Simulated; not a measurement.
# The complex V_Br-H2 in KBr (Fm-3m) at charge −1, part 2 of 3

How does the lattice of KBr (Fm-3m) respond to V_Br-H2 at charge −1, and which states lie at the filling edge? The model is a cell of 54 host atoms with 1 Br taken out and 2 H put in.

Plane-wave PAW DFT, PBEsol and r2SCAN; relaxation and single points of a defect supercell at fixed charge in a uniform background.

So far. Step 2 (Relaxation, PBEsol): After 60 cycles the residual stands at 0.013, against 0.077 at cycle 31 and a least value of 0.0022. The cap of 60 cycles in the input ended the loop.

## 3. Relaxing the atoms

Level of this step: plane-wave PAW DFT, PBEsol; relaxation of all atoms of a defect supercell at fixed charge in a uniform background; PAW set soft_1.

Random displacements of about 0.05 Å break the site symmetry at the start, so that the relaxation can reach a distorted minimum if there is one. Forces are taken at one point at (¼, ¼, ¼). The cell holds 1 electron more than the neutral one, with a uniform background that keeps it neutral on the whole.

The mend: a small smearing, so that levels that cross can share an electron.

qm1.relax_smeared/input.yaml reads:

```yaml
crystal:
  lattice:
    - [0.0, 9.82489774, 9.82489774]
    - [9.82489774, 0.0, 9.82489774]
    - [9.82489774, 9.82489774, 0.0]
  atoms:
    - { symbol: K, position: [0.0, 0.0, 0.0] }
    - { symbol: Br, position: [0.16666667, 0.16666667, 0.16666667] }
    - { symbol: K, position: [0.0, 0.0, 0.33333333] }
    - { symbol: Br, position: [0.16666667, 0.16666667, 0.5] }
    - { symbol: K, position: [0.0, 0.0, 0.66666667] }
    - { symbol: Br, position: [0.16666667, 0.16666667, 0.83333333] }
    - { symbol: K, position: [0.0, 0.33333333, 0.0] }
    - { symbol: Br, position: [0.16666667, 0.5, 0.16666667] }
    - { symbol: K, position: [0.0, 0.33333333, 0.33333333] }
    - { symbol: Br, position: [0.16666667, 0.5, 0.5] }
    - { symbol: K, position: [0.0, 0.33333333, 0.66666667] }
    - { symbol: Br, position: [0.16666667, 0.5, 0.83333333] }
    - { symbol: K, position: [0.0, 0.66666667, 0.0] }
    - { symbol: Br, position: [0.16666667, 0.83333333, 0.16666667] }
    - { symbol: K, position: [0.0, 0.66666667, 0.33333333] }
    - { symbol: Br, position: [0.16666667, 0.83333333, 0.5] }
    - { symbol: K, position: [0.0, 0.66666667, 0.66666667] }
    - { symbol: Br, position: [0.16666667, 0.83333333, 0.83333333] }
    - { symbol: K, position: [0.33333333, 0.0, 0.0] }
    - { symbol: Br, position: [0.5, 0.16666667, 0.16666667] }
    - { symbol: K, position: [0.33333333, 0.0, 0.33333333] }
    - { symbol: Br, position: [0.5, 0.16666667, 0.5] }
    - { symbol: K, position: [0.33333333, 0.0, 0.66666667] }
    - { symbol: Br, position: [0.5, 0.16666667, 0.83333333] }
    - { symbol: K, position: [0.33333333, 0.33333333, 0.0] }
    - { symbol: Br, position: [0.5, 0.5, 0.16666667] }
    - { symbol: K, position: [0.33333333, 0.33333333, 0.33333333] }
    - { symbol: K, position: [0.33333333, 0.33333333, 0.66666667] }
    - { symbol: Br, position: [0.5, 0.5, 0.83333333] }
    - { symbol: K, position: [0.33333333, 0.66666667, 0.0] }
    - { symbol: Br, position: [0.5, 0.83333333, 0.16666667] }
    - { symbol: K, position: [0.33333333, 0.66666667, 0.33333333] }
    - { symbol: Br, position: [0.5, 0.83333333, 0.5] }
    - { symbol: K, position: [0.33333333, 0.66666667, 0.66666667] }
    - { symbol: Br, position: [0.5, 0.83333333, 0.83333333] }
    - { symbol: K, position: [0.66666667, 0.0, 0.0] }
    - { symbol: Br, position: [0.83333333, 0.16666667, 0.16666667] }
    - { symbol: K, position: [0.66666667, 0.0, 0.33333333] }
    - { symbol: Br, position: [0.83333333, 0.16666667, 0.5] }
    - { symbol: K, position: [0.66666667, 0.0, 0.66666667] }
    - { symbol: Br, position: [0.83333333, 0.16666667, 0.83333333] }
    - { symbol: K, position: [0.66666667, 0.33333333, 0.0] }
    - { symbol: Br, position: [0.83333333, 0.5, 0.16666667] }
    - { symbol: K, position: [0.66666667, 0.33333333, 0.33333333] }
    - { symbol: Br, position: [0.83333333, 0.5, 0.5] }
    - { symbol: K, position: [0.66666667, 0.33333333, 0.66666667] }
    - { symbol: Br, position: [0.83333333, 0.5, 0.83333333] }
    - { symbol: K, position: [0.66666667, 0.66666667, 0.0] }
    - { symbol: Br, position: [0.83333333, 0.83333333, 0.16666667] }
    - { symbol: K, position: [0.66666667, 0.66666667, 0.33333333] }
    - { symbol: Br, position: [0.83333333, 0.83333333, 0.5] }
    - { symbol: K, position: [0.66666667, 0.66666667, 0.66666667] }
    - { symbol: Br, position: [0.83333333, 0.83333333, 0.83333333] }
    - { symbol: H, position: [0.580666, 0.419334, 0.580666] }
    - { symbol: H, position: [0.580666, 0.580666, 0.419334] }
  host:
    repeats: [3, 3, 3]
    atoms:
      - { symbol: K, position: [0.0, 0.0, 0.0] }
      - { symbol: Br, position: [0.5, 0.5, 0.5] }
total_charge: -1
basis:
  ecutwfc: 420
  xc_grid: 2
hamiltonian:
  xc: pbesol
  pseudopotentials: { kind: paw, paw: { folder: soft_1 }, xc_functional: pbe }
kpoints:
  mp_grid: { grid: [1, 1, 1], shift: [0.25, 0.25, 0.25] }
scf:
  occupations: { method: fermi_dirac, width: 0.01 }
  max_iter: 60
output:
  forces: true
  charged_corrections:
    epsilon: 2.62
    static_epsilon: 5.31
    defect_position: [0.5, 0.5, 0.5]
relax:
  f_tol: 0.02
  max_steps: 80
  random_displacement: { amplitude: 0.05, seed: 2494 }
checkpoint:
  write: "../qm1.relax_smeared.run"
  compress: false
  write_wavefunctions: true
  write_every: 100000
```

Command:

```bash
> dft run input.yaml --threads 4 --pin off --max-ram 15073MiB --backend cpu --events-out ev --progress --plain --runs-dir out
```

Numbers of over 12 decimals in the logs are rounded to 6 here.

The log of the run:

```text
[...]
Crystal: 55 atoms, lattice volume = 1896.768 Å³
Basis set: ecut = 420 eV, 37117 PW (Γ), exchange–correlation on 192×192×192 points (8 copies of the dense FFT grid, shifted against one another)
Bands: 269, of which v1, the nominal top of the filled ones, is band 214 counted from 1 (213 counted from 0)
Symmetry: 1 space group operations
k-points: 1
[...]
SCF iter   1: F=—  HF=-112216.504240 eV  |F-HF|=—  |Δ(HF+E_count)|=         —  Δρ=3.84e-2  dr2=5.64e1  ethr=3.10e-3  ⟨swp⟩=8.0  Hψ=1214  notcnv=0  defer=22
[...]
SCF iter  19: F=-112193.496456 eV  HF=-112193.496462 eV  |F-HF|=5.61e-6  |Δ(HF+E_count)|=   8.04e-6  Δρ=9.41e-6  dr2=6.39e-6  ethr=2.34e-9  ⟨swp⟩=2.0  Hψ=684  notcnv=0
SCF 1 converged in 19 iterations: F = -112193.496456 eV  dr2 = 6.39e-6
[...]
relax step   1: F+E_penalty+E_count = -112193.49645611 eV  Δ(F+E_penalty+E_count) = +0.000e0 eV  max|allowed force component| = 4.163e0 eV/Å  Δτ_max = 0.0000 Å  (19 SCF iters, dr2 threshold 1.00e-5 eV, accepted)
[... the SCF cycles and remarks between the steps are left out from here to the last step ...]
relax step   2: F+E_penalty+E_count = -112195.31636976 eV  Δ(F+E_penalty+E_count) = -1.820e0 eV  max|allowed force component| = 1.467e0 eV/Å  Δτ_max = 0.1943 Å  (7 SCF iters, dr2 threshold 1.00e-4 eV, accepted)
relax step   3: F+E_penalty+E_count = -112196.13679582 eV  Δ(F+E_penalty+E_count) = -8.204e-1 eV  max|allowed force component| = 1.014e0 eV/Å  Δτ_max = 0.1976 Å  (5 SCF iters, dr2 threshold 1.00e-4 eV, accepted)
relax step   4: F+E_penalty+E_count = -112196.73781760 eV  Δ(F+E_penalty+E_count) = -6.010e-1 eV  max|allowed force component| = 8.245e-1 eV/Å  Δτ_max = 0.1951 Å  (4 SCF iters, dr2 threshold 1.00e-4 eV, accepted)
relax step   5: F+E_penalty+E_count = -112197.20019608 eV  Δ(F+E_penalty+E_count) = -4.624e-1 eV  max|allowed force component| = 5.532e-1 eV/Å  Δτ_max = 0.1949 Å  (4 SCF iters, dr2 threshold 1.00e-4 eV, accepted)
relax step   6: F+E_penalty+E_count = -112197.49904219 eV  Δ(F+E_penalty+E_count) = -2.988e-1 eV  max|allowed force component| = 3.114e-1 eV/Å  Δτ_max = 0.1948 Å  (4 SCF iters, dr2 threshold 1.00e-4 eV, accepted)
relax step   7: F+E_penalty+E_count = -112197.64845153 eV  Δ(F+E_penalty+E_count) = -1.494e-1 eV  max|allowed force component| = 2.656e-1 eV/Å  Δτ_max = 0.2000 Å  (5 SCF iters, dr2 threshold 3.07e-5 eV, accepted)
relax step   8: F+E_penalty+E_count = -112197.76614103 eV  Δ(F+E_penalty+E_count) = -1.177e-1 eV  max|allowed force component| = 1.348e-1 eV/Å  Δτ_max = 0.1950 Å  (5 SCF iters, dr2 threshold 2.24e-5 eV, accepted)
relax step   9: F+E_penalty+E_count = -112197.82271880 eV  Δ(F+E_penalty+E_count) = -5.658e-2 eV  max|allowed force component| = 2.444e-2 eV/Å  Δτ_max = 0.1895 Å  (6 SCF iters, dr2 threshold 4.67e-6 eV, accepted)
SCF iter   1: F=—  HF=-112197.829759 eV  |F-HF|=—  |Δ(HF+E_count)|=         —  Δρ=6.16e-4  dr2=1.12e-2  ethr=3.26e-5  ⟨swp⟩=6.0  Hψ=630  notcnv=0  defer=46
[...]
SCF iter   6: F=-112197.825559 eV  HF=-112197.825559 eV  |F-HF|=2.87e-9  |Δ(HF+E_count)|=   3.39e-7  Δρ=9.01e-7  dr2=2.09e-8  ethr=2.34e-11  ⟨swp⟩=4.0  Hψ=865  notcnv=0
SCF 10 converged in 6 iterations: F = -112197.825559 eV  dr2 = 2.09e-8
relax step  10: F+E_penalty+E_count = -112197.82555920 eV  Δ(F+E_penalty+E_count) = -2.840e-3 eV  max|allowed force component| = 5.851e-3 eV/Å  Δτ_max = 0.0244 Å  (6 SCF iters, accepted)
NSCF: frozen V_eff on 1 k-points
the band table was solved once a step of the walk had ended and its energy, with any forces and stress, was formed, with the checks that follow a solve (1261 applications of the Hamiltonian). They found nothing against the state; [...]
SCF converged after 6 iterations
Free energy (F): -112197.825559 eV
[...]
Internal energy: -112197.825559 eV  (E = F + TS)
E sigma→0 (E₀):  -112197.825559 eV
Fermi energy:    4.554070 eV
[...]
--- Forces (eV/Å), atoms counted from 1 ---
  atom   1  K      0.00042433    -0.00014985    -0.00005459
  atom   2  Br     0.00148006    -0.00063077    -0.00139817
  [... 25 atoms left out ...]
  atom  28  K      0.00015020     0.00518183     0.00087518
  [... 3 atoms left out ...]
  atom  32  K     -0.00065629     0.00059770     0.00452188
  [... 1 atom left out ...]
  atom  34  K     -0.00191152    -0.00109730    -0.00048192
  [... 8 atoms left out ...]
  atom  43  Br     0.00119693     0.00076151    -0.00092098
  atom  44  K      0.00176975    -0.00089054    -0.00048836
  atom  45  Br     0.00012145     0.00015038    -0.00002481
  atom  46  K      0.00034865    -0.00121994    -0.00494372
  [... 3 atoms left out ...]
  atom  50  K     -0.00030357    -0.00461390    -0.00238232
  [... 3 atoms left out ...]
  atom  54  H      0.00227826    -0.00156178     0.00159982
  atom  55  H     -0.00180425    -0.00027850    -0.00084961
  max |Σ_I F_I| component: 3.75e-6 eV/Å
--- Charged-cell corrections in eV (Makov–Payne, q = -1.000 e, ε = 5.310) ---
  F (periodic)     = -112197.825559  (uncorrected; the corrections below are reported, never added to it)
  E_corr1          = +0.316370  (monopole, q²α_M/2εL)
  F Makov-Payne    = -112197.509189  (F + E_corr1; no measured alignment; for a localised charge, not one spread in a band: unchecked)
  no potential alignment in this run, which stands beside a crystal: run the host's input off dft write-host-input, and read the two finished runs by dft place-levels (neither reads a slab, a wire or a sheet, whose cell leaves a vacuum)
--- Band table (eV) ---
[...]
--- Relaxed structure (10 steps of the walk, 10 accepted, 0 SCFs on fresh bases) ---
  F+E_penalty+E_count = -112197.82555920 eV   max|allowed force component| = 5.851e-3 eV/Å
  atoms:
    - { symbol: K, position: [0.003377, -0.000366, -0.000382] }
    - { symbol: Br, position: [0.168402, 0.166884, 0.166901] }
    [... 25 atoms left out ...]
    - { symbol: K, position: [0.340123, 0.321594, 0.677711] }
    [... 3 atoms left out ...]
    - { symbol: K, position: [0.340314, 0.677657, 0.321637] }
    [... 1 atom left out ...]
    - { symbol: K, position: [0.389112, 0.613657, 0.613988] }
    [... 8 atoms left out ...]
    - { symbol: Br, position: [0.837557, 0.501622, 0.165491] }
    - { symbol: K, position: [0.617570, 0.385606, 0.385485] }
    - { symbol: Br, position: [0.832165, 0.499699, 0.499599] }
    - { symbol: K, position: [0.666252, 0.321483, 0.677896] }
    [... 3 atoms left out ...]
    - { symbol: K, position: [0.666313, 0.677997, 0.321392] }
    [... 3 atoms left out ...]
    - { symbol: H, position: [0.503394, 0.397223, 0.601755] }
    - { symbol: H, position: [0.503208, 0.601933, 0.397813] }
```

Wall time 3.2 min (4 threads of Arm Neoverse V1, shared host); peak memory 2.9 GiB; 12 min of CPU time.

The steps of the relaxation:

```
step  energy less that of the first step (eV)  largest force component (eV/Å)
   1                                   0.0000                          4.1629
   2                                  -1.8199                          1.4669
   3                                  -2.6403                          1.0144
   4                                  -3.2414                          0.8245
   5                                  -3.7037                          0.5532
   6                                  -4.0026                          0.3114
   7                                  -4.1520                          0.2656
   8                                  -4.2697                          0.1348
   9                                  -4.3263                          0.0244
  10                                  -4.3291                          0.0059
```

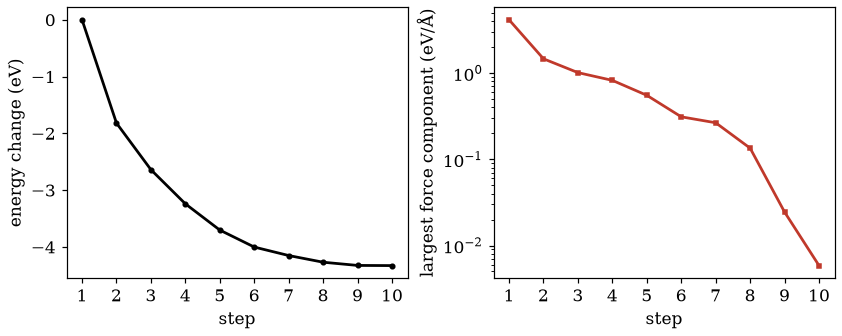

Energy and largest force along the relaxation.

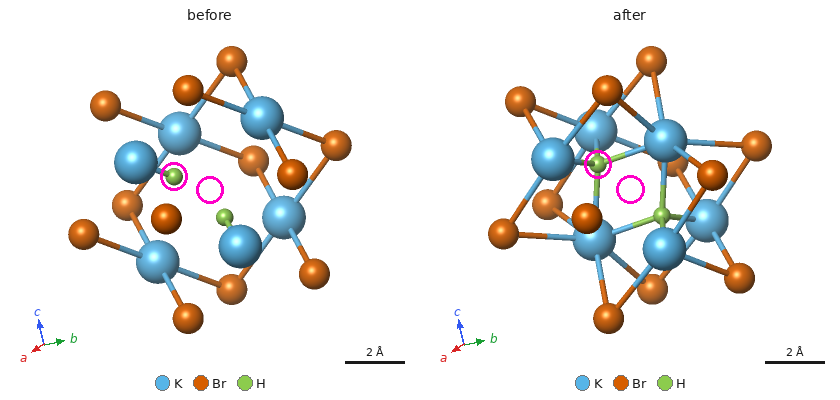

Before and after: the atoms that start within 5 Å of the centre. H54, which moves most, is ringed if it is among them. A ring with no atom in it marks the empty centre. Bonds to atoms that aren't drawn are left out.

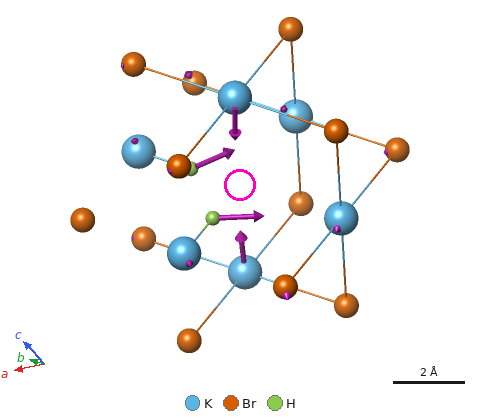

Displacements in the relaxation from the typed sites near the centre, exaggerated, the mean shift taken out; the longest in the cell stands for 1.12 Å. A ring marks the centre wherever it is empty. Bonds to atoms that aren't drawn are left out.

The atoms that moved most (Å, from the sites as typed, ahead of the random displacement, the mean shift of all atoms taken out):

```
atom      dx      dy      dz  length
 H54  -0.003  -0.551  -0.976   1.120
 H55   0.004  -0.971  -0.551   1.117
 K44   1.033   0.031   0.032   1.034
 K34  -1.032   0.032   0.028   1.033
Br24   0.003   0.196  -0.139   0.240
Br31  -0.002  -0.138   0.196   0.239
 K32   0.000  -0.045   0.177   0.183
 K28   0.000   0.176  -0.048   0.183
```

The largest force component ends at 0.0059 eV/Å, within the tolerance of 0.02 eV/Å. The energy fell by 4.33 eV, counted from the randomly displaced start.

The atoms nearest to the centre after the run:

```
atom  distance (Å)
 H55         1.419
 H54         1.422
 K34         2.237
 K44         2.249
 K32         3.326
 K28         3.328
 K46         3.383
 K50         3.385
```

Neighbours of the added atoms: H54: K28 2.50, K46 2.50, K44 2.65 Å; H55: K50 2.50, K32 2.50, K34 2.65 Å.

(Continued in part 3 of 3.)

[Logs are printed without paths, hosts, clocks, repeated set-up lines and the standing remarks that a program may print on its own settings, such as how far it seeks lower states.]

[Hosts, paths, dates, database ids (printed as entryN), source tags and the programs' standing remarks are cut or masked in the printed files.]

[A defect's name tells the site on which it was built; relaxed atoms can leave that site.]

[For some hosts the program warned that the k-mesh of the response run may be too coarse for force constants and the static dielectric constant; such warnings are not shown here.]
